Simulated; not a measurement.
# Eu(CH2SiH3)3 (C₃H₁₅EuSi₃) (septet): single points with varied inputs

How do the results and run time of Eu(CH2SiH3)3 (C₃H₁₅EuSi₃) (septet) respond when the settings are drawn wide?

Computed with an electronic-structure code, Gaussian basis. Level: the settings change from run to run.

## Step 1: The molecule

The geometry comes from an earlier relaxation with PBE0-D4/def2-SVP; it is a stationary point, not always the lowest conformer. Eu takes a core potential in def2 sets; no spin-orbit term is included.

22 atoms, charge 0, spin multiplicity 7.

Atoms are counted from 1 here; the program's logs count them from 0.

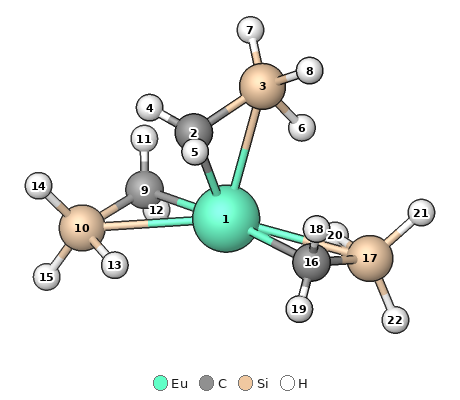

The structure; europium green, carbon grey, silicon light orange, hydrogen white; atoms are numbered from 1 in the order of the file.

## Step 2: wB97X-V/def2-SVP

Contents of in.yaml:

```yaml
crystal:
  periodic: [false, false, false]
  atoms:
    - {symbol: Eu, position_ang: [-0.602706, 0.000427, 0.117009]}
    - {symbol: C, position_ang: [1.769921, 0.390529, 0.800384]}
    - {symbol: Si, position_ang: [2.396920, -0.130278, -0.834937]}
    - {symbol: H, position_ang: [2.108365, 1.394684, 1.101072]}
    - {symbol: H, position_ang: [1.988749, -0.335620, 1.603908]}
    - {symbol: H, position_ang: [1.144055, -0.585615, -1.641216]}
    - {symbol: H, position_ang: [2.940354, 0.970383, -1.694996]}
    - {symbol: H, position_ang: [3.280395, -1.337054, -0.961016]}
    - {symbol: C, position_ang: [-1.066585, 2.483716, -0.087905]}
    - {symbol: Si, position_ang: [-1.256256, 2.680209, 1.727176]}
    - {symbol: H, position_ang: [-0.159825, 2.908377, -0.542719]}
    - {symbol: H, position_ang: [-1.960760, 2.656954, -0.707482]}
    - {symbol: H, position_ang: [-1.298152, 1.252868, 2.305294]}
    - {symbol: H, position_ang: [-0.120570, 3.337851, 2.435706]}
    - {symbol: H, position_ang: [-2.557989, 3.264921, 2.178400]}
    - {symbol: C, position_ang: [-0.540507, -2.531943, 0.239659]}
    - {symbol: Si, position_ang: [-1.180221, -2.727040, -1.469684]}
    - {symbol: H, position_ang: [0.515434, -2.792441, 0.407364]}
    - {symbol: H, position_ang: [-1.180341, -2.905348, 1.054624]}
    - {symbol: H, position_ang: [-1.470918, -1.301008, -1.980913]}
    - {symbol: H, position_ang: [-0.236950, -3.293445, -2.478670]}
    - {symbol: H, position_ang: [-2.512424, -3.401116, -1.571068]}
basis:
  gaussian: {orbitals: def2-SVP}
magnetization: {spin_polarized: true, initial_magnetization: 6}
hamiltonian: {xc: {name: wB97X-V}}
```

Command:

```sh
$ dft run in.yaml --threads 4 --pin off --events-out ev --progress --plain --max-ram 6963MiB
```

Log:

```text
Functional definition: wB97X-V
  name "wB97X-V"
  cite "Mardirossian & Head-Gordon, Phys. Chem. Chem. Phys. 16, 9904 (2014) doi:10.1039/C3CP54374A"
  cite "Becke, J. Chem. Phys. 107, 8554 (1997) doi:10.1063/1.475007"
  cite "Vydrov & Van Voorhis, J. Chem. Phys. 133, 244103 (2010) doi:10.1063/1.3521275"
  parameter omega = 0.3/bohr
  parameter cx = 0.167
  parameter cx1 = 0.603
  parameter cx2 = 1.194
  parameter css0 = 0.556
  parameter css1 = -0.257
  parameter cos0 = 1.219
  parameter cos1 = -1.850
  parameter b = 6.0
  parameter c = 0.01
  exchange = spin_sum(e_x_unif_sr(omega)*poly(b97_u_x, 1 - cx, cx1, cx2)) + cx*exact_x_sr(omega) + exact_x_lr(omega)
  correlation = spin_sum(e_c_pw_same_spin*poly(b97_u_same, css0, css1))
      + integral(e_c_pw_opposite_spin*poly(b97_u_opposite, cos0, cos1)) + vv10(b, c)
basis functions trapped inside cores are left out: 1
2376 factors; integrals over basis functions are off by at most 1.2e-3 eV
675 factors; integrals over basis functions are off by at most 1.4e-5 eV
mean field evaluation 1: about -46283.4016 eV, gradient 6.7e1 eV
mean field evaluation 2: about -45645.2953 eV, gradient 6.3e2 eV
mean field evaluation 4: about -46300.0152 eV, gradient 1.3e1 eV
mean field evaluation 8: about -46300.4980 eV, gradient 2.0e0 eV
mean field evaluation 16: about -46300.6540 eV, gradient 9.8e-2 eV
mean field evaluation 32: about -46300.6579 eV, gradient 9.1e-3 eV
mean field evaluation 64: about -46299.8468 eV, gradient 1.5e1 eV
mean field -46300.65788161 eV, -1701.5177934360 hartree, gradient 2.6e-5 eV, S^2 12.524609; 6 other end points of the search recorded, 0 dependent functions left out
reference -46300.65787713 eV, -1701.5177932715 hartree; 58, 52 occupied and 190, 196 virtual orbitals, 2376 factors
Total energy: -46300.65787713 eV, -1701.5177932715 hartree
```

It took 2.3 min on 4 threads of Arm Neoverse V2, shared host; peak memory 2.3 GiB.

⟨S²⟩ 12.525. The spin excess of 0.52 shows a contaminated determinant.

## Step 3: PBE0/def2-TZVP

This run has coordinates scaled by 0.92, density fitting with def2-universal-jkfit.

Contents of in.yaml:

```yaml
crystal:
  periodic: [false, false, false]
  atoms:
    - {symbol: Eu, position_ang: [-0.554489, 0.000393, 0.107649]}
    - {symbol: C, position_ang: [1.628328, 0.359287, 0.736353]}
    - {symbol: Si, position_ang: [2.205166, -0.119856, -0.768142]}
    - {symbol: H, position_ang: [1.939696, 1.283109, 1.012986]}
    - {symbol: H, position_ang: [1.829649, -0.308770, 1.475595]}
    - {symbol: H, position_ang: [1.052531, -0.538766, -1.509919]}
    - {symbol: H, position_ang: [2.705125, 0.892753, -1.559396]}
    - {symbol: H, position_ang: [3.017964, -1.230090, -0.884135]}
    - {symbol: C, position_ang: [-0.981259, 2.285019, -0.080873]}
    - {symbol: Si, position_ang: [-1.155756, 2.465792, 1.589002]}
    - {symbol: H, position_ang: [-0.147039, 2.675707, -0.499301]}
    - {symbol: H, position_ang: [-1.803899, 2.444398, -0.650883]}
    - {symbol: H, position_ang: [-1.194300, 1.152639, 2.120870]}
    - {symbol: H, position_ang: [-0.110924, 3.070823, 2.240850]}
    - {symbol: H, position_ang: [-2.353350, 3.003727, 2.004128]}
    - {symbol: C, position_ang: [-0.497266, -2.329388, 0.220486]}
    - {symbol: Si, position_ang: [-1.085803, -2.508877, -1.352109]}
    - {symbol: H, position_ang: [0.474199, -2.569046, 0.374775]}
    - {symbol: H, position_ang: [-1.085914, -2.672920, 0.970254]}
    - {symbol: H, position_ang: [-1.353244, -1.196927, -1.822440]}
    - {symbol: H, position_ang: [-0.217994, -3.029969, -2.280377]}
    - {symbol: H, position_ang: [-2.311430, -3.129027, -1.445383]}
basis:
  gaussian: {orbitals: def2-TZVP, fitting: {mean_field: def2-universal-jkfit}}
magnetization: {spin_polarized: true, initial_magnetization: 6}
hamiltonian: {xc: {name: PBE0}}
```

The command is unchanged.

Log, cut to the lines that bear on the results:

```text
Functional definition: PBE0
  name "PBE0"
  cite "Adamo & Barone, J. Chem. Phys. 110, 6158 (1999) doi:10.1063/1.478522"
  cite "Perdew, Burke & Ernzerhof, Phys. Rev. Lett. 77, 3865 (1996) doi:10.1103/PhysRevLett.77.3865"
  parent pbe
[...]
basis functions trapped inside cores are left out: 1
1317 factors; integrals over basis functions are off by at most 7.4e0 eV
[...]
mean field -46301.65138280 eV, -1701.5543039313 hartree, gradient 1.4e-5 eV, S^2 12.399687; 6 other end points of the search recorded, 0 dependent functions left out
reference -46301.65143900 eV, -1701.5543059965 hartree; 58, 52 occupied and 328, 334 virtual orbitals, 1317 factors
Total energy: -46301.65143900 eV, -1701.5543059965 hartree
```

Wall time 82 s (4 threads of Arm Neoverse V2, shared host); peak memory 1.9 GiB.

⟨S²⟩ 12.400. The spin excess of 0.40 shows a contaminated determinant.

## Step 4: r2SCANh/def2-SVP

Set apart from the defaults: D3(BJ) dispersion, high accuracy.

Contents of in.yaml:

```yaml
crystal:
  periodic: [false, false, false]
  atoms:
    - {symbol: Eu, position_ang: [-0.602706, 0.000427, 0.117009]}
    - {symbol: C, position_ang: [1.769921, 0.390529, 0.800384]}
    - {symbol: Si, position_ang: [2.396920, -0.130278, -0.834937]}
    - {symbol: H, position_ang: [2.108365, 1.394684, 1.101072]}
    - {symbol: H, position_ang: [1.988749, -0.335620, 1.603908]}
    - {symbol: H, position_ang: [1.144055, -0.585615, -1.641216]}
    - {symbol: H, position_ang: [2.940354, 0.970383, -1.694996]}
    - {symbol: H, position_ang: [3.280395, -1.337054, -0.961016]}
    - {symbol: C, position_ang: [-1.066585, 2.483716, -0.087905]}
    - {symbol: Si, position_ang: [-1.256256, 2.680209, 1.727176]}
    - {symbol: H, position_ang: [-0.159825, 2.908377, -0.542719]}
    - {symbol: H, position_ang: [-1.960760, 2.656954, -0.707482]}
    - {symbol: H, position_ang: [-1.298152, 1.252868, 2.305294]}
    - {symbol: H, position_ang: [-0.120570, 3.337851, 2.435706]}
    - {symbol: H, position_ang: [-2.557989, 3.264921, 2.178400]}
    - {symbol: C, position_ang: [-0.540507, -2.531943, 0.239659]}
    - {symbol: Si, position_ang: [-1.180221, -2.727040, -1.469684]}
    - {symbol: H, position_ang: [0.515434, -2.792441, 0.407364]}
    - {symbol: H, position_ang: [-1.180341, -2.905348, 1.054624]}
    - {symbol: H, position_ang: [-1.470918, -1.301008, -1.980913]}
    - {symbol: H, position_ang: [-0.236950, -3.293445, -2.478670]}
    - {symbol: H, position_ang: [-2.512424, -3.401116, -1.571068]}
basis:
  gaussian: {orbitals: def2-SVP}
magnetization: {spin_polarized: true, initial_magnetization: 6}
hamiltonian: {xc: {name: r2SCANh}, dispersion: d3bj}
accuracy: high
scf: {omitted_lower_state_checks: [starts]}
```

Same command.

Log, cut to the lines that bear on the results:

```text
Warning: the engine holds no damping parameters fitted to this dispersion correction and functional, so the run takes those fitted to r2scanh beside the three-body term, which d3bj leaves out (hamiltonian.dispersion, under Limitations)
Functional definition: r2SCANh
  name "r2SCANh"
  cite "Bursch, Neugebauer, Ehlert & Grimme, J. Chem. Phys. 156, 134105 (2022) doi:10.1063/5.0086040"
  cite "Furness, Kaplan, Ning, Perdew & Sun, J. Phys. Chem. Lett. 11, 8208 (2020) doi:10.1021/acs.jpclett.0c02405"
  cite "Furness, Kaplan, Ning, Perdew & Sun, J. Phys. Chem. Lett. 11, 9248 (2020) doi:10.1021/acs.jpclett.0c03077"
  parent r2scan
[...]
basis functions trapped inside cores are left out: 1
5573 factors; integrals over basis functions are off by at most 5.0e-8 eV
[...]
mean field -46302.12502342 eV, -1701.5717099030 hartree, gradient 7.0e-8 eV, S^2 12.551145; 0 other end points of the search recorded, 0 dependent functions left out
reference -46302.12503224 eV, -1701.5717102273 hartree; 58, 52 occupied and 190, 196 virtual orbitals, 5573 factors
Total energy: -46302.34341935 eV, -1701.5797358055 hartree
Checks for a lower state left out: starts
```

It took 2.3 min on 4 threads of Arm Neoverse V2, shared host; peak memory 3.8 GiB.

⟨S²⟩ 12.551. The spin excess of 0.55 shows a contaminated determinant.

## Step 5: wB97M-V/def2-mTZVPP

in.yaml: that of step 4 with these lines changed.

```diff
@@ -26,6 +26,6 @@
 basis:
-  gaussian: {orbitals: def2-SVP}
+  gaussian: {orbitals: def2-mTZVPP}
 magnetization: {spin_polarized: true, initial_magnetization: 6}
-hamiltonian: {xc: {name: r2SCANh}, dispersion: d3bj}
-accuracy: high
+hamiltonian: {xc: {name: wB97M-V}}
 scf: {omitted_lower_state_checks: [starts]}
+output: {forces: true}
```

Launched as before.

Log:

```text
Functional definition: wB97M-V
  name "wB97M-V"
  cite "Mardirossian & Head-Gordon, J. Chem. Phys. 144, 214110 (2016) doi:10.1063/1.4952647"
  cite "Becke, J. Chem. Phys. 107, 8554 (1997) doi:10.1063/1.475007"
  cite "Vydrov & Van Voorhis, J. Chem. Phys. 133, 244103 (2010) doi:10.1063/1.3521275"
  # Of w^i u^j: cxij and so on, Table III.
  parameter omega = 0.3/bohr
  parameter cx = 0.15
  parameter cx01 = 1.007
  parameter cx10 = 0.259
  parameter css00 = 0.443
  parameter css04 = -1.437
  parameter css10 = -4.535
  parameter css20 = -3.390
  parameter css43 = 4.278
  parameter cos00 = 1.000
  parameter cos10 = 1.358
  parameter cos20 = 2.924
  parameter cos21 = -8.812
  parameter cos60 = -1.390
  parameter cos61 = 9.142
  parameter b = 6.0
  parameter c = 0.01
  gx(w, u) = 1 - cx + cx01*u + cx10*w
  gss(w, u) = css00 + css04*u^4 + css10*w + css20*w^2 + css43*w^4*u^3
  gos(w, u) = cos00 + cos10*w + (cos20 + cos21*u)*w^2 + (cos60 + cos61*u)*w^6
  exchange = spin_sum(e_x_unif_sr(omega)*gx(b97_w, b97_u_x)) + cx*exact_x_sr(omega) + exact_x_lr(omega)
  correlation = spin_sum(e_c_pw_mod_same_spin*gss(b97_w, b97_u_same))
      + integral(e_c_pw_mod_opposite_spin*gos(b97_w_opposite, b97_u_opposite)) + vv10(b, c)
these checks for a lower state are left out or cut short: starts
basis functions trapped inside cores are left out: 1
2706 factors; integrals over basis functions are off by at most 1.2e-3 eV
674 factors; integrals over basis functions are off by at most 1.3e-5 eV
mean field evaluation 1: about -46288.1221 eV, gradient 7.7e1 eV
mean field evaluation 2: about -45441.6565 eV, gradient 6.8e2 eV
mean field evaluation 4: about -46308.5124 eV, gradient 1.1e1 eV
mean field evaluation 8: about -46309.1764 eV, gradient 1.8e0 eV
mean field evaluation 16: about -46309.3321 eV, gradient 4.4e-1 eV
mean field evaluation 32: about -46309.3438 eV, gradient 8.1e-3 eV
mean field evaluation 64: about -46309.3438 eV, gradient 4.0e-5 eV
mean field -46309.34381500 eV, -1701.8369956005 hartree, gradient 1.6e-5 eV, S^2 12.482992; 0 other end points of the search recorded, 0 dependent functions left out
the calculation of the forces begins
reference -46309.34393487 eV, -1701.8370000057 hartree; 58, 52 occupied and 223, 229 virtual orbitals, 2706 factors
Total energy: -46309.34393487 eV, -1701.8370000057 hartree
Atom 0 at    -0.602706     0.000427     0.117009 Å, force     0.091768     0.013084    -0.003055 eV/Å
Atom 1 at     1.769921     0.390529     0.800384 Å, force     0.146271     0.038543     0.164658 eV/Å
Atom 2 at     2.396920    -0.130278    -0.834937 Å, force     0.151386    -0.038133    -0.184454 eV/Å
Atom 3 at     2.108365     1.394684     1.101072 Å, force    -0.098579    -0.328573    -0.091017 eV/Å
Atom 4 at     1.988749    -0.335620     1.603908 Å, force    -0.038687     0.223957    -0.227535 eV/Å
Atom 5 at     1.144055    -0.585615    -1.641216 Å, force     0.102649     0.073220     0.130078 eV/Å
Atom 6 at     2.940354     0.970383    -1.694996 Å, force    -0.119375    -0.230552     0.188419 eV/Å
Atom 7 at     3.280395    -1.337054    -0.961016 Å, force    -0.203094     0.266845     0.040869 eV/Å
Atom 8 at    -1.066585     2.483716    -0.087905 Å, force     0.025464    -0.167640    -0.155963 eV/Å
Atom 9 at    -1.256256     2.680209     1.727176 Å, force    -0.043256     0.184522     0.082826 eV/Å
Atom 10 at    -0.159825     2.908377    -0.542719 Å, force    -0.293819    -0.064458     0.145170 eV/Å
Atom 11 at    -1.960760     2.656954    -0.707482 Å, force     0.263580     0.029457     0.209101 eV/Å
Atom 12 at    -1.298152     1.252868     2.305294 Å, force     0.015565     0.113920    -0.117198 eV/Å
Atom 13 at    -0.120570     3.337851     2.435706 Å, force    -0.224523    -0.151011    -0.135471 eV/Å
Atom 14 at    -2.557989     3.264921     2.178400 Å, force     0.259719    -0.136396    -0.082211 eV/Å
Atom 15 at    -0.540507    -2.531943     0.239659 Å, force     0.013252     0.138499     0.119975 eV/Å
Atom 16 at    -1.180221    -2.727040    -1.469684 Å, force    -0.035174    -0.205443    -0.065608 eV/Å
Atom 17 at     0.515434    -2.792441     0.407364 Å, force    -0.324902     0.021079    -0.053407 eV/Å
Atom 18 at    -1.180341    -2.905348     1.054624 Å, force     0.201113     0.041637    -0.276183 eV/Å
Atom 19 at    -1.470918    -1.301008    -1.980913 Å, force     0.046869    -0.119579     0.107001 eV/Å
Atom 20 at    -0.236950    -3.293445    -2.478670 Å, force    -0.196248     0.143029     0.192377 eV/Å
Atom 21 at    -2.512424    -3.401116    -1.571068 Å, force     0.260023     0.153993     0.011625 eV/Å
Dipole moment:    -0.637935    -0.030057     0.030577 e Å
Checks for a lower state left out: starts
```

Run time: 3 min. Hardware: 4 threads of Arm Neoverse V2, shared host; peak memory 3 GiB.

Largest force 0.355 eV/Å, dipole 3.07 D, ⟨S²⟩ 12.483. The spin excess of 0.48 shows a contaminated determinant.

## Step 6: All runs side by side

```tsv
level	charge	multiplicity	geometry	functions	energy (eV)	time
wB97X-V/def2-SVP	0	7	relaxed	248	-46300.658	2.3 min
PBE0/def2-TZVP	0	7	scaled	386	-46301.651	82 s
r2SCANh/def2-SVP	0	7	relaxed	248	-46302.343	2.3 min
wB97M-V/def2-mTZVPP	0	7	relaxed	281	-46309.344	3 min
```

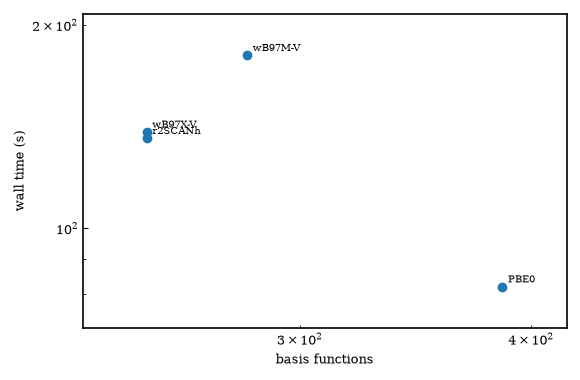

Wall time against the number of basis functions (shared host).

## Step 7: Results

```
                                         quantity                       value
                                             runs                           4
                                         quickest        PBE0/def2-TZVP, 82 s
                                          slowest  wB97M-V/def2-mTZVPP, 3 min
spread of total energies, same state and geometry                      8.7 eV
```

What this shows: Run time spans a factor of 2, from PBE0/def2-TZVP to wB97M-V/def2-mTZVPP. The jobs differ in tasks and options as well as level. The totals spread over 9 eV; they can't be compared across methods or bases. At the PBE0-D4/def2-SVP geometry and in the same state, the sound runs without point charges leave forces up to 0.35 eV/Å (wB97M-V/def2-mTZVPP).
